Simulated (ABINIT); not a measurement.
SrCl2: dielectric calculation (part 1 of 2)

System: SrCl2 (Fm-3m, 3 atoms in the cell).
Method: Kohn-Sham DFT of a periodic cell, PBE, PseudoDojo NC SR PBE v0.4.1 standard, no spin polarisation (ABINIT 10.8.3).

The structure derives from an entry of the Crystallography Open Database.

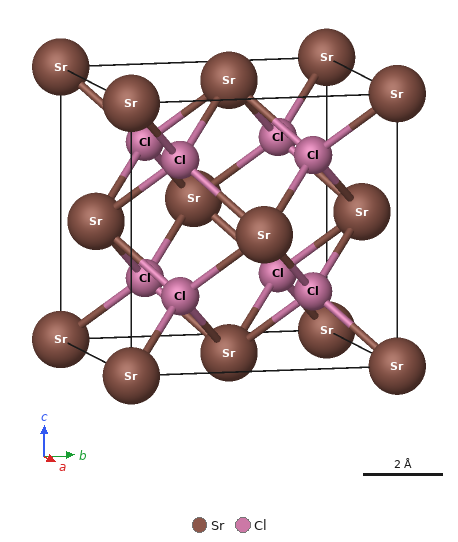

Figure 1. The structure as given in the input (ball-and-stick view of the cell 4 times as large as that of the calculation, set on its symmetry axes, seen slightly off an axis). An atom can appear more than once, as a periodic image. Near neighbours in the periodic cell (some may lie outside the picture): Sr has 8 Cl at 3.02 Å; Cl has 4 Sr at 3.02 Å.

**Key numbers**

```tsv
quantity	value
outcome	converged
space group (tolerance 0.01 Å)	Fm-3m (225)
electrons treated	24
free energy	−1831.4856 eV
Fermi energy	1.538 eV
pressure	0.52 GPa
largest force (length of the vector)	under 0.001 eV/Å
ε∞ (xx, yy, zz)	2.92, 2.92, 2.92
Born charges (mean of the diagonal)	Sr1 (2.50 e); Cl2, Cl3 (−1.25 e)
hardware	1 thread of Intel Xeon @ 2.50GHz (Skylake/Cascade Lake), 128 GiB of memory available, shared host
wall time	18 min
peak memory	0.34 GiB
```

**Notes**

Points of doubt noted for this run: cutoff too low for stress.

**The input**
```
# Datasets
ndtset 3

# Pseudopotentials
pp_dirpath "./"
pseudos "Sr.upf, Cl.upf"

# Structure
acell 3*1.0
rprim
     0.0000000000     6.5920261268     6.5920261268
     6.5920261268     0.0000000000     6.5920261268
     6.5920261268     6.5920261268     0.0000000000
ntypat 2
znucl 38 17
natom 3
typat 1 2 2
xred
            0.0            0.0            0.0
            3/4            3/4            3/4
            1/4            1/4            1/4

# Plane-wave basis
ecut 26.0

# k points
ngkpt 4 4 4
nshiftk 4
shiftk
     0.5000000000     0.5000000000     0.5000000000
     0.5000000000     0.0000000000     0.0000000000
     0.0000000000     0.5000000000     0.0000000000
     0.0000000000     0.0000000000     0.5000000000

# Exchange and correlation
ixc 11

# Bands and occupations
nband 12
occopt 1

# SCF cycle
nstep 80
diemac 6.0

# Output
prteig 0
prtebands 0
prtwf 0
prtden 0
prtpot 0

# Dataset 1: ground state
kptopt1 1
tolvrs1 1.0e-15
prtwf1 1

# Dataset 2: derivatives of the wave functions by k
iscf2 -3
rfelfd2 2
rfdir2 1 1 1
getwfk2 1
kptopt2 2
nqpt2 1
qpt2 0.0 0.0 0.0
tolwfr2 1.0e-18
prtwf2 1

# Dataset 3: response at q = 0 to electric field
rfelfd3 3
rfdir3 1 1 1
getwfk3 1
getddk3 2
kptopt3 2
nqpt3 1
qpt3 0.0 0.0 0.0
tolvrs3 1.0e-8
```

**File mrgddb.in**
```
merged_DDB
SrCl2
2
runo_DS1_DDB
runo_DS3_DDB
```

**File anaddb.abi**
```
ddb_filepath "merged_DDB"
output_file "anaddb.abo"
outdata_prefix "ana"
asr 1
chneut 1
dipdip 1
dieflag 2
enunit 0
```

Run as:
```bash
abinit run.abi > log 2>&1
mrgddb < mrgddb.in > mrgddb.log 2>&1
anaddb anaddb.abi > anaddb.log 2>&1
```

**What the program printed**
```
.Version 10.8.3 of ABINIT
 DATASET    1 : space group Fm -3 m (#225); Bravais cF (face-center cubic)
================================================================================
 Values of the parameters that define the memory need for DATASET  1.
     intxc =       0    ionmov =       0      iscf =       7    lmnmax =       6
     lnmax =       6     mgfft =      45  mpssoang =       3    mqgrid =    3001
     natom =       3  nloc_mem =       1    nspden =       1   nspinor =       1
    nsppol =       1      nsym =      48    n1xccc =    2501    ntypat =       2
    occopt =       1   xclevel =       2
       mpw =        3643          nfft =       91125          nkpt =          10
================================================================================
================================================================================

 DATASET    2 : space group Fm -3 m (#225); Bravais cF (face-center cubic)
================================================================================
 Values of the parameters that define the memory need for DATASET  2 (RF).
     intxc =       0      iscf =      -3    lmnmax =       6     lnmax =       6
     mgfft =      45  mpssoang =       3    mqgrid =    3001     natom =       3
  nloc_mem =       1    nspden =       1   nspinor =       1    nsppol =       1
      nsym =      48    n1xccc =    2501    ntypat =       2    occopt =       1
   xclevel =       2
      nfft =       91125          nkpt =         128
================================================================================
================================================================================

 DATASET    3 : space group Fm -3 m (#225); Bravais cF (face-center cubic)
================================================================================
 Values of the parameters that define the memory need for DATASET  3 (RF).
     intxc =       0      iscf =       7    lmnmax =       6     lnmax =       6
     mgfft =      45  mpssoang =       3    mqgrid =    3001     natom =       3
  nloc_mem =       1    nspden =       1   nspinor =       1    nsppol =       1
      nsym =      48    n1xccc =    2501    ntypat =       2    occopt =       1
   xclevel =       2
      nfft =       91125          nkpt =         128
================================================================================
================================================================================

--------------------------------------------------------------------------------
------------- Echo of variables that govern the present computation ------------
--------------------------------------------------------------------------------
 -outvars: echo values of preprocessed input variables --------
            acell      1.0000000000E+00  1.0000000000E+00  1.0000000000E+00 Bohr
              amu      8.76200000E+01  3.54527000E+01
           diemac      6.00000000E+00
             ecut      2.60000000E+01 Hartree
           getddk1          0
           getddk2          0
           getddk3          2
           getwfk1          0
           getwfk2          1
           getwfk3          1
             iscf1          7
             iscf2         -3
             iscf3          7
              ixc          11
           jdtset        1    2    3
                       outvar_i_n : Printing only first  50 k-points.
           kptopt1          1
           kptopt2          2
           kptopt3          2
         kptrlatt        4   -4    4     -4    4    4     -4   -4    4
          kptrlen      5.27362090E+01
            natom           3
            nband1         12
            nband2         12
            nband3         12
           ndtset           3
            ngfft          45      45      45
             nkpt1         10
             nkpt2        128
             nkpt3        128
             nqpt1          0
             nqpt2          1
             nqpt3          1
            nstep          80
             nsym          48
           ntypat           2
        optdriver1          0
        optdriver2          1
        optdriver3          1
           prtden           0
        prtebands           0
           prteig           0
            prtwf1          1
            prtwf2          1
            prtwf3          0
           rfelfd1          0
           rfelfd2          2
           rfelfd3          3
            rprim      0.0000000000E+00  6.5920261268E+00  6.5920261268E+00
                       6.5920261268E+00  0.0000000000E+00  6.5920261268E+00
                       6.5920261268E+00  6.5920261268E+00  0.0000000000E+00
           shiftk      5.00000000E-01  5.00000000E-01  5.00000000E-01
          spgroup         225
           tolvrs1     1.00000000E-15
           tolvrs2     0.00000000E+00
           tolvrs3     1.00000000E-08
           tolwfr1     0.00000000E+00
           tolwfr2     1.00000000E-18
           tolwfr3     0.00000000E+00
            typat      1  2  2
                       outvars : Printing only first  50 k-points.
           xangst      0.0000000000E+00  0.0000000000E+00  0.0000000000E+00
                       5.2325249964E+00  5.2325249964E+00  5.2325249964E+00
                       1.7441749988E+00  1.7441749988E+00  1.7441749988E+00
            xcart      0.0000000000E+00  0.0000000000E+00  0.0000000000E+00
                       9.8880391902E+00  9.8880391902E+00  9.8880391902E+00
                       3.2960130634E+00  3.2960130634E+00  3.2960130634E+00
             xred      0.0000000000E+00  0.0000000000E+00  0.0000000000E+00
                       7.5000000000E-01  7.5000000000E-01  7.5000000000E-01
                       2.5000000000E-01  2.5000000000E-01  2.5000000000E-01
            znucl       38.00000   17.00000

================================================================================

 chkinp: Checking input parameters for consistency, jdtset=   1.

 chkinp: Checking input parameters for consistency, jdtset=   2.

 chkinp: Checking input parameters for consistency, jdtset=   3.

================================================================================
== DATASET  1 ==================================================================

--- !DatasetInfo
iteration_state: {dtset: 1, }
dimensions: {natom: 3, nkpt: 10, mband: 12, nsppol: 1, nspinor: 1, nspden: 1, mpw: 3643, }
cutoff_energies: {ecut:  26.0, pawecutdg:  -1.0, }
electrons: {nelect:   2.40000000E+01, charge:   0.00000000E+00, occopt:   1.00000000E+00, tsmear:   1.00000000E-02, }
meta: {optdriver: 0, ionmov: 0, optcell: 0, iscf: 7, paral_kgb: 0, }
...

 Exchange-correlation functional for the present dataset will be:
  GGA: Perdew-Burke-Ernzerhof functional - ixc=11
  J.P.Perdew, K.Burke, M.Ernzerhof, PRL 77, 3865 (1996)

 Real(R)+Recip(G) space primitive vectors, cartesian coordinates (Bohr,Bohr^-1):
 R(1)=  0.0000000  6.5920261  6.5920261  G(1)= -0.0758492  0.0758492  0.0758492
 R(2)=  6.5920261  0.0000000  6.5920261  G(2)=  0.0758492 -0.0758492  0.0758492
 R(3)=  6.5920261  6.5920261  0.0000000  G(3)=  0.0758492  0.0758492 -0.0758492
 Unit cell volume ucvol=  5.7291047E+02 bohr^3
 Angles (23,13,12)=  6.00000000E+01  6.00000000E+01  6.00000000E+01 degrees

 getcut: wavevector=  0.0000  0.0000  0.0000  ngfft=  45  45  45
         ecut(hartree)=     26.000   => boxcut(ratio)=   2.05621

--- Pseudopotential description ------------------------------------------------
- pspini: atom type   1  psp file is ./Sr.upf
  38.00000  10.00000  171031                  znucl, zion, pspdat
12 -101130 2 -1 1834                          pspcod,pspxc,lmax,lloc,mmax
     nproj     2     2     2

- pspini: atom type   2  psp file is ./Cl.upf
  17.00000   7.00000  171031                  znucl, zion, pspdat
12 -101130 2 -1 1028                          pspcod,pspxc,lmax,lloc,mmax
     nproj     2     2     2

   7.46341878E+02                                ecore*ucvol(ha*bohr**3)
--------------------------------------------------------------------------------

================================================================================

--- !BeginCycle
iteration_state: {dtset: 1, }
solver: {iscf: 7, nstep: 80, nline: 4, wfoptalg: 0, }
tolerances: {tolvrs: 1.00E-15, }
...

     iter   Etot(hartree)      deltaE(h)  residm     vres2
 ETOT  1  -67.272214212835    -6.727E+01 4.889E-02 8.402E+01
 ETOT  2  -67.302261258455    -3.005E-02 3.970E-05 1.830E+01
 ETOT  3  -67.305827431553    -3.566E-03 3.564E-05 4.252E-01
 ETOT  4  -67.305853432464    -2.600E-05 8.778E-07 2.153E-02
 ETOT  5  -67.305854000718    -5.683E-07 1.159E-09 1.442E-03
 ETOT  6  -67.305854049328    -4.861E-08 1.327E-10 1.984E-05
 ETOT  7  -67.305854050499    -1.171E-09 1.025E-11 1.442E-07
 ETOT  8  -67.305854050510    -1.056E-11 5.100E-13 3.292E-09
 ETOT  9  -67.305854050509     1.009E-12 9.699E-16 4.471E-11
 ETOT 10  -67.305854050509    -4.121E-13 5.286E-18 5.174E-13
 ETOT 11  -67.305854050512    -2.359E-12 1.141E-18 9.624E-15
 ETOT 12  -67.305854050508     3.041E-12 2.149E-21 4.707E-16

 At SCF step   12       vres2   =  4.71E-16 < tolvrs=  1.00E-15 =>converged.

 Cartesian components of stress tensor (hartree/bohr^3)
  sigma(1 1)= -1.75176107E-05  sigma(3 2)=  0.00000000E+00
  sigma(2 2)= -1.75176107E-05  sigma(3 1)=  0.00000000E+00
  sigma(3 3)= -1.75176107E-05  sigma(2 1)=  0.00000000E+00

--- !ResultsGS
iteration_state: {dtset: 1, }
comment   : Summary of ground state results
lattice_vectors:
- [  0.0000000,   6.5920261,   6.5920261, ]
- [  6.5920261,   0.0000000,   6.5920261, ]
- [  6.5920261,   6.5920261,   0.0000000, ]
lattice_lengths: [   9.32253,    9.32253,    9.32253, ]
lattice_angles: [ 60.000,  60.000,  60.000, ] # degrees, (23, 13, 12)
lattice_volume:   5.7291047E+02
convergence: {deltae:  3.041E-12, res2:  4.707E-16, residm:  2.149E-21, diffor: null, }
etotal    :  -6.73058541E+01
entropy   :   0.00000000E+00
fermie    :   5.65061994E-02
cartesian_stress_tensor: # hartree/bohr^3
- [ -1.75176107E-05,   0.00000000E+00,   0.00000000E+00, ]
- [  0.00000000E+00,  -1.75176107E-05,   0.00000000E+00, ]
- [  0.00000000E+00,   0.00000000E+00,  -1.75176107E-05, ]
pressure_GPa:   5.1539E-01
xred      :
- [  0.0000E+00,   0.0000E+00,   0.0000E+00, Sr]
- [  7.5000E-01,   7.5000E-01,   7.5000E-01, Cl]
- [  2.5000E-01,   2.5000E-01,   2.5000E-01, Cl]
cartesian_forces: # hartree/bohr
- [ -0.00000000E+00,  -0.00000000E+00,  -0.00000000E+00, ]
- [ -1.63388019E-28,  -1.63388019E-28,   1.63388019E-28, ]
- [  1.63388019E-28,   1.63388019E-28,  -1.63388019E-28, ]
force_length_stats: {min:   0.00000000E+00, max:   2.82996350E-28, mean:   1.88664233E-28, }
...

 Integrated electronic density in atomic spheres:
 ------------------------------------------------
 Atom  Sphere_radius  Integrated_density
    1        2.00000          6.75628831
    2        2.00000          5.07823364
    3        2.00000          5.07823364
================================================================================

 ----iterations are completed or convergence reached----

 Mean square residual over all n,k,spin=   99.376E-23; max=  21.488E-22
 reduced coordinates (array xred) for    3 atoms
       0.000000000000      0.000000000000      0.000000000000
       0.750000000000      0.750000000000      0.750000000000
       0.250000000000      0.250000000000      0.250000000000
 rms dE/dt=  1.0155E-27; max dE/dt=  2.1541E-27; dE/dt below (all hartree)
    1       0.000000000000      0.000000000000      0.000000000000
    2       0.000000000000      0.000000000000      0.000000000000
    3       0.000000000000      0.000000000000     -0.000000000000

 cartesian coordinates (angstrom) at end:
    1      0.00000000000000     0.00000000000000     0.00000000000000
    2      5.23252499641979     5.23252499641979     5.23252499641979
    3      1.74417499880660     1.74417499880660     1.74417499880660

 cartesian forces (hartree/bohr) at end:
    1     -0.00000000000000    -0.00000000000000    -0.00000000000000
    2     -0.00000000000000    -0.00000000000000     0.00000000000000
    3      0.00000000000000     0.00000000000000    -0.00000000000000
 frms,max,avg= 1.3340576E-28 1.6338802E-28   0.000E+00  0.000E+00  0.000E+00 h/b

 cartesian forces (eV/Angstrom) at end:
    1     -0.00000000000000    -0.00000000000000    -0.00000000000000
    2     -0.00000000000000    -0.00000000000000     0.00000000000000
    3      0.00000000000000     0.00000000000000    -0.00000000000000
 frms,max,avg= 6.8599999E-27 8.4017497E-27   0.000E+00  0.000E+00  0.000E+00 e/A
 length scales=  1.000000000000  1.000000000000  1.000000000000 bohr
              =  0.529177210544  0.529177210544  0.529177210544 angstroms
 Fermi (or HOMO) energy (hartree) =   0.05651   Average Vxc (hartree)=  -0.31030
 Eigenvalues (hartree) for nkpt=  10  k points:
 kpt#   1, nband= 12, wtk=  0.09375, kpt= -0.1250 -0.2500  0.0000 (reduced coord)
  -1.14543   -0.48906   -0.48400   -0.48384   -0.41697   -0.40024   -0.01273   -0.01240
   0.00405    0.01591    0.04524    0.04637
 prteigrs : prtvol=0 or 1, do not print more k-points.

--- !EnergyTerms
iteration_state     : {dtset: 1, }
comment             : Components of total free energy in Hartree
kinetic             :  2.03850973438086E+01
hartree             :  1.16831119093676E+01
xc                  : -1.74262810817883E+01
Ewald energy        : -4.69938438183553E+01
psp_core            :  1.30271992455627E+00
local_psp           : -4.57378564459268E+01
non_local_psp       :  9.48119811782944E+00
total_energy        : -6.73058540505085E+01
total_energy_eV     : -1.83148559118401E+03
band_energy         : -6.66550693625115E+00
...

 Cartesian components of stress tensor (hartree/bohr^3)
  sigma(1 1)= -1.75176107E-05  sigma(3 2)=  0.00000000E+00
  sigma(2 2)= -1.75176107E-05  sigma(3 1)=  0.00000000E+00
  sigma(3 3)= -1.75176107E-05  sigma(2 1)=  0.00000000E+00

-Cartesian components of stress tensor (GPa)         [Pressure=  5.1539E-01 GPa]
- sigma(1 1)= -5.15385900E-01  sigma(3 2)=  0.00000000E+00
- sigma(2 2)= -5.15385900E-01  sigma(3 1)=  0.00000000E+00
- sigma(3 3)= -5.15385900E-01  sigma(2 1)=  0.00000000E+00

================================================================================
== DATASET  2 ==================================================================

--- !DatasetInfo
iteration_state: {dtset: 2, }
dimensions: {natom: 3, nkpt: 128, mband: 12, nsppol: 1, nspinor: 1, nspden: 1, mpw: 3643, }
cutoff_energies: {ecut:  26.0, pawecutdg:  -1.0, }
electrons: {nelect:   2.40000000E+01, charge:   0.00000000E+00, occopt:   1.00000000E+00, tsmear:   1.00000000E-02, }
meta: {optdriver: 1, rfelfd: 2, }
...

 mkfilename : getwfk/=0, take file _WFK from output of DATASET   1.
```
